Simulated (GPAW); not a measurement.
# Optical response of CaP2 (model structure)

Aim: the dielectric function of CaP2 (model structure), and the optical constants that follow from it. The cell was made here by substitution or stacking, whether or not such a phase is known. It was built so: All N replaced by P and Sr replaced by Ca in the I4/mmm structure of SrN2. The cell given below was relaxed beforehand with the unnamed code.

Calculated with GPAW 26.7.0; DFT, PBE, plane-wave PAW (GPAW data sets), scalar-relativistic, RPA, optical limit.

## 1. The starting structure

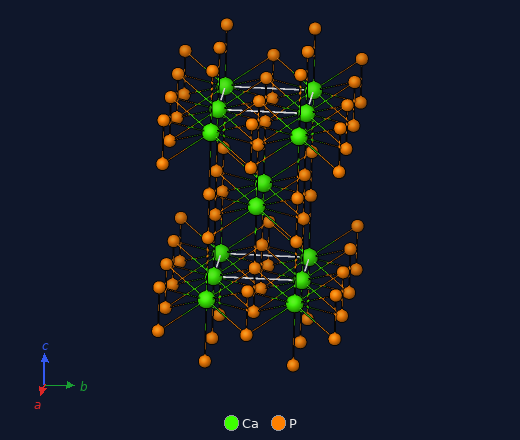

The cell as given, slightly off an axis (calcium green, phosphorus orange). 2×1×1 cells are drawn. This picture shows the conventional cell, with its axes. Some periodic images of atoms are drawn too.

As a file:

```cif
data_structure
_symmetry_space_group_name_H-M 'P 1'
_symmetry_Int_Tables_number 1
_cell_length_a 4.9098
_cell_length_b 4.9098
_cell_length_c 4.9098
_cell_angle_alpha 131.044
_cell_angle_beta 131.044
_cell_angle_gamma 71.743
_cell_volume 65.86
loop_
_atom_site_label
_atom_site_type_symbol
_atom_site_fract_x
_atom_site_fract_y
_atom_site_fract_z
_atom_site_occupancy
Ca1 Ca 0.00000 0.00000 0.00000 1
P2 P 0.63073 0.63073 0.00000 1
P3 P 0.36927 0.36927 0.00000 1
```

## 2. Bands for the response

The response needs many more empty bands than the density does.

This step: DFT, PBE, plane-wave PAW (GPAW data sets), scalar-relativistic, bands at fixed density (GPAW 26.7.0).

File nscf.py:

```python
from ase.dft.bandgap import bandgap
from gpaw import GPAW, FermiDirac

calc = GPAW('gs.gpw').fixed_density(kpts={'size': (14, 14, 14), 'gamma': True}, nbands=32, convergence={'bands': 26},
                                    occupations=FermiDirac(0.05), txt='nscf.txt')
print('gap (eV)', bandgap(calc, output=None)[0])
print('direct gap (eV)', bandgap(calc, direct=True, output=None)[0])
calc.write('full.gpw', mode='all')
```

The run is started by

```console
$ OMP_NUM_THREADS=1 python nscf.py
```

Numbers of over 12 decimals in the logs are rounded to 6 here.

The program printed:

```text
Diagonalizing LCAO Hamiltonian
Converting LCAO to pw mode
convergence criteria:
- Maximum integral of absolute [eigenst]ate change: 4e-08 eV^2 / valence electron
maximum number of iterations: 150

SCF iterations
|iter     |      energy | eigst |  dens |
|iter:   1||             | +2.78 |       |
|iter:   2||             | +1.24 |       |
|iter:   3||             | -0.66 |       |
|iter:   4||             | -2.20 |       |
|iter:   5||             | -3.78 |       |
|iter:   6||             | -5.05 |       |
|iter:   7||             | -6.55 |       |
|iter:   8||             | -7.45c|       |
SCF steps: 8
  __  _  _
 | _ |_)|_||  |
 |__||  | ||/\| - 26.7.0

Versions:
  Python: 3.12.14
  ASE:    3.29.0
  Numpy:  2.5.5
  Scipy:  1.18.1
  Libxc:  7.0.0

Input parameters:
  mode=PW(ecut=400.0),
  convergence={'bands': 26},
  gpts=array([24, 24, 24]),
  kpts=MonkhorstPack(size=(14, 14, 14), gamma=True),
  maxiter=150,
  nbands=32,
  occupations=Occupations(name='fermi-dirac', width=0.05, fixmagmom=False),
  parallel={},
  xc=XC(name='PBE')

--- standard output ---
gap (eV) 0.0
direct gap (eV) 0.0
```

The job ended after 2.3 min (1 thread of Arm Neoverse V2, shared host; peak memory 0.36 GiB).

## 3. Dielectric function, RPA

Local fields let the induced charge screen the field inside the cell, which as a rule lowers ε, most along directions where the density is uneven.

This step: DFT, PBE, plane-wave PAW (GPAW data sets), scalar-relativistic, RPA, optical limit (GPAW 26.7.0).

File df.py:

```python
from gpaw.response.df import DielectricFunction

df = DielectricFunction('full.gpw', frequencies={'type': 'nonlinear', 'domega0': 0.03, 'omega2': 8},
                        ecut=30,
                        eta=0.1,
                        nbands=26,
                        rate=0.03,
                        txt='df.txt')
for direction in ['x', 'z']:
    df.get_dielectric_function(xc='RPA', direction=direction, filename=f'df_{direction}.csv')
```

The run is started by

```console
$ OMP_NUM_THREADS=1 python df.py
```

The program printed:

```text
Using integrator: PointIntegrator
NonLinearFrequencyDescriptor(from 0.000 to 56.140 eV, 480 points)
Nonperiodic BCs:  [False False False]
Using integrator: PointIntegrator
NonLinearFrequencyDescriptor(from 0.000 to 56.140 eV, 480 points)
Nonperiodic BCs:  [False False False]
Using integrator: PointIntegrator

Calculating chi0 body with:
    Ground state adapter containing:
    Number of spins: 1
    Number of kpoints: 2744
    Number of irreducible kpoints: 244
    Number of completely occupied states: 9
    Number of partially occupied states: 11

    Linear response parametrization:
    q_c: [0.0, 0.0, 0.0]
    Number of frequency points: 480
    Planewave cutoff: 30.0
    Number of bands: 26
    Number of planewaves: 23
    Broadening (eta): 0.1

Integrating chi0 body.

Symmetries of q_c:
    Direct symmetries (Uq -> q): 16
    Indirect symmetries (TUq -> q): 0
In total 16 allowed symmetries.

244 groups of equivalent kpoints. 91.107872% reduction.

Integral kind: spectral function

Calculating chi0 optical extensions with:
    Ground state adapter containing:
    Number of spins: 1
    Number of kpoints: 2744
    Number of irreducible kpoints: 244
    Number of completely occupied states: 9
    Number of partially occupied states: 11

    Linear response parametrization:
    Number of frequency points: 480
    Planewave cutoff: 30.0
    Number of bands: 26
    Number of planewaves: 23
    Broadening (eta): 0.1
Integrating chi0 head and wings.

Symmetries of q_c:
    Direct symmetries (Uq -> q): 16
    Indirect symmetries (TUq -> q): 0
In total 16 allowed symmetries.

244 groups of equivalent kpoints. 91.107872% reduction.

Integral kind: spectral function wings

Calculating drude chi0 with:
    Number of frequency points:480
    Plasma frequency decay rate: 0.03 eV

    Ground state adapter containing:
    Number of spins: 1
    Number of kpoints: 2744
    Number of irreducible kpoints: 244
    Number of completely occupied states: 9
    Number of partially occupied states: 11

Symmetries of q_c:
    Direct symmetries (Uq -> q): 16
    Indirect symmetries (TUq -> q): 0
In total 16 allowed symmetries.

244 groups of equivalent kpoints. 91.107872% reduction.

Integral kind: intraband
Plasma frequency:
[[3.9 -0.j 0.  +0.j 0.  -0.j]
 [0.  +0.j 3.9 -0.j 0.  -0.j]
 [0.  -0.j 0.  -0.j 6.93+0.j]]
```

Run time: 33 s. Hardware: 1 thread; peak memory 0.24 GiB.

The Im ε has structure finer than the step of the table below, so its rows give means over 1 eV, whole bins alone (the curve runs from 0.305 to 16.1 eV). Peaks (eV: height): E ∥ x 3.6: 6.73, 6.5: 5.31; E ∥ z 2.7: 8.53, 3.6: 9.81, 5.9: 7.67.

Sum at mesh points, not converged in k. Table of Im ε by photon energy; means over each step:

```csv
photon energy (eV),E ∥ x,E ∥ z
1,10.2,7.52
2,2.66,4.60
3,4.28,7.08
4,5.49,6.47
5,3.91,4.68
6,4.40,6.84
7,4.81,4.14
8,3.33,3.13
9,2.91,2.12
10,1.97,1.98
11,1.67,1.38
12,1.38,1.09
13,1.23,0.806
14,1.16,0.564
15,1.22,0.499
```

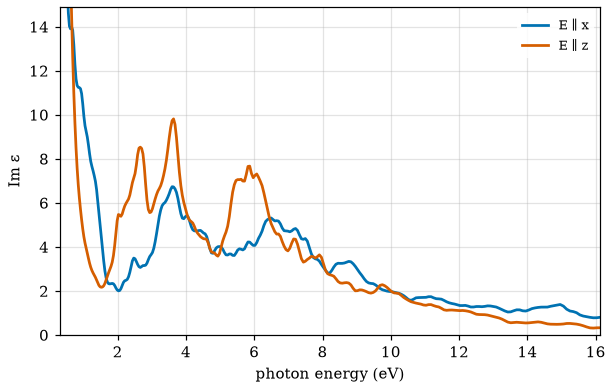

Im ε against photon energy. Below 1 eV the curve runs off the scale.

Values under 1 per cm are given as 1; sum at mesh points, not converged in k. The absorption coefficient by photon energy:

```csv
photon energy (eV),E ∥ x (1/cm),E ∥ z (1/cm)
1.01,3.6e5,6.7e5
1.99,1.7e5,4.0e5
3.02,2.4e5,5.0e5
3.98,5.5e5,8.1e5
4.98,5.8e5,5.5e5
6.02,6.7e5,1.2e6
6.99,1.0e6,1.2e6
8.03,1.1e6,1.4e6
9.02,1.3e6,1.2e6
10.03,1.1e6,1.3e6
11.03,1.1e6,1.3e6
12.02,1.0e6,1.2e6
13.00,1.1e6,1.2e6
14.04,9.5e5,9.6e5
14.96,1.3e6,8.7e5
16.03,1.0e6,7.1e5
```

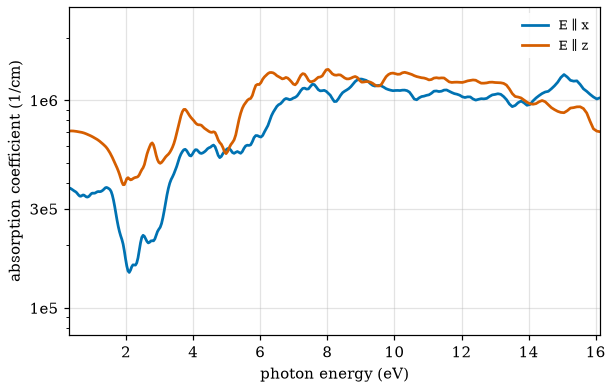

Absorption coefficient, plotted against photon energy.

The reflectivity at normal incidence has structure finer than the step of the table below, so its rows give means over 1 eV, whole bins alone (the curve runs from 0.305 to 16.1 eV). Peaks (eV: height): E ∥ x 3.7: 29.8, 7.6: 32.3, 9.2: 31.1, 15.5: 23.4; E ∥ z 2.8: 44.0, 3.8: 47.1, 6.4: 45.3, 7.3: 43.5, 8.1: 44.9, 10.5: 40.3, 13.4: 44.5.

Sum at mesh points, not converged in k. Reflectivity at normal incidence against photon energy; means over each step:

```csv
photon energy (eV),E ∥ x (%),E ∥ z (%)
1,71.0,96.4
2,26.9,55.3
3,21.5,35.9
4,26.7,40.0
5,20.8,25.8
6,22.1,39.3
7,28.6,41.3
8,27.5,41.1
9,28.8,38.2
10,26.2,36.3
11,21.1,38.3
12,20.1,36.6
13,17.4,39.7
14,13.6,34.9
15,19.1,29.6
```

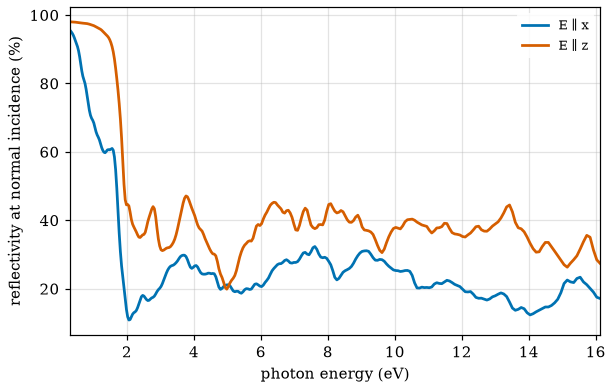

Reflectivity at normal incidence, plotted against photon energy.

The loss function −Im 1/ε at q → 0 has structure finer than the step of the table below, so its rows give means over 1 eV, whole bins alone (the curve runs from 0.305 to 16.1 eV). Peaks (eV: height): E ∥ x 1.9: 0.457, 13.4: 0.958.

Sum at mesh points, not converged in k. Loss function −Im 1/ε at q → 0 against energy loss; means over each step:

```csv
energy loss (eV),E ∥ x,E ∥ z
1,0.0498,0.00344
2,0.252,0.116
3,0.117,0.140
4,0.164,0.157
5,0.213,0.202
6,0.181,0.139
7,0.205,0.201
8,0.300,0.245
9,0.334,0.350
10,0.485,0.385
11,0.593,0.487
12,0.719,0.627
13,0.818,0.763
14,0.839,1.31
15,0.811,1.76
```

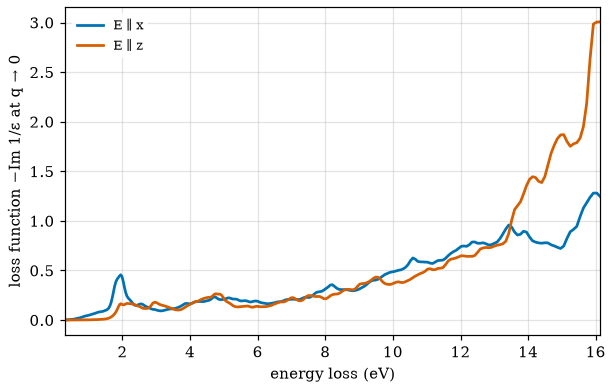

Loss function −Im 1/ε at q → 0, plotted against energy loss.

The Im ε, E ∥ x has structure finer than the step of the table below, so its rows give means over 1 eV, whole bins alone (the curve runs from 0.305 to 16.1 eV). Peaks (eV: height): without local fields 3.6: 8.94, 6.4: 7.15; with local fields 3.6: 6.73, 6.5: 5.31.

Sum at mesh points, not converged in k. Im ε, E ∥ x against photon energy; means over each step:

```csv
photon energy (eV),without local fields,with local fields
1,10.8,10.2
2,2.90,2.66
3,5.30,4.28
4,7.02,5.49
5,5.05,3.91
6,6.08,4.40
7,6.16,4.81
8,4.49,3.33
9,3.07,2.91
10,2.07,1.97
11,1.82,1.67
12,1.29,1.38
13,0.914,1.23
14,0.530,1.16
15,0.271,1.22
```

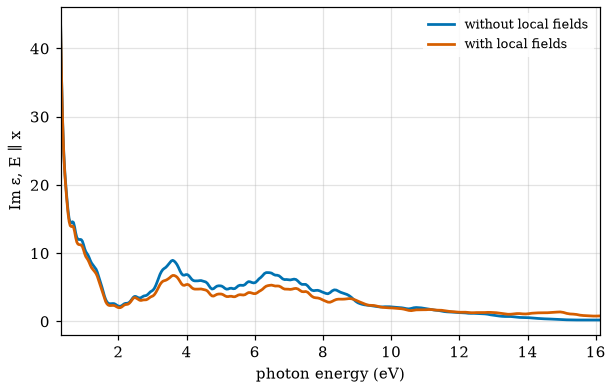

Im ε, E ∥ x, plotted against photon energy.

Optical constants at common wavelengths, from n + ik = √ε:

```csv
wavelength (nm),n x,k x,R (%) x,1/α x,n z,k z,R (%) z,1/α z
1550,1.35,4.245,77.1,29 nm,0.47,8.522,97.5,14 nm
1064,1.36,3.076,63.8,28 nm,0.31,5.450,96.1,16 nm
800,0.87,2.323,61.0,27 nm,0.31,3.484,91.0,18 nm
633,1.14,0.926,16.2,54 nm,1.20,1.994,45.6,25 nm
405,2.40,0.826,21.6,39 nm,1.84,1.620,31.1,20 nm
365,2.41,1.255,27.0,23 nm,2.19,1.748,33.8,17 nm
248,1.75,1.145,21.1,17 nm,1.72,1.102,20.1,18 nm
```

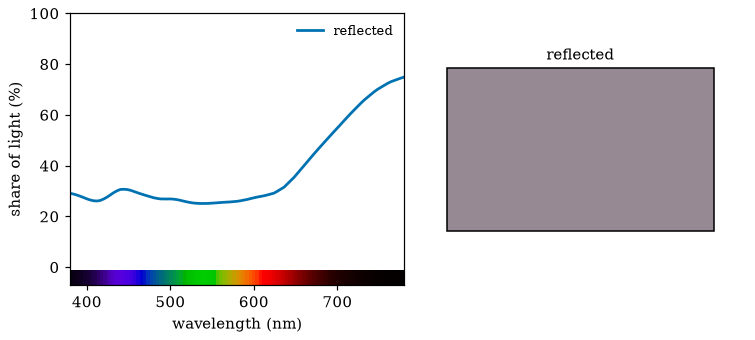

Light reflected across the visible range, with the colour that it makes of daylight (sRGB).

In reflection the computed colour is faintly pink-red: x = 0.316, y = 0.313, luminous reflectivity 27 %.

## 4. Results

**Reading.** At this level (PBE, RPA) CaP2 is a metal. The mesh is too coarse to trust the carriers' weight, the reflectivity or the colour to better than tens of per cent. In reflection the computed colour is faintly pink-red: x = 0.316, y = 0.313, luminous reflectivity 27 %. The carriers' damping of 0.03 eV is typed, not computed; it shapes the response at the lowest energies. The curves end at 16 eV, about where the summed bands run out. GPAW's carrier term has the form −ωp²/(ω + i·rate)², which damps like twice the rate and fails at low energy, so the curves leave the lowest energies out. The sum runs over mesh points 0.16 Å⁻¹ apart with no interpolation, so peaks are partly noise of the mesh, and the Drude plasma energy, a sum over the Fermi surface, isn't converged.

[Machine, clock and banner lines and Python warnings are left out of the logs.]

[Logs are printed without paths, hosts, clocks, repeated set-up lines and the standing remarks that a program may print on its own settings, such as how far it seeks lower states.]

[Hosts, paths, dates, database ids (printed as entryN), source tags and the programs' standing remarks are cut or masked in the printed files.]
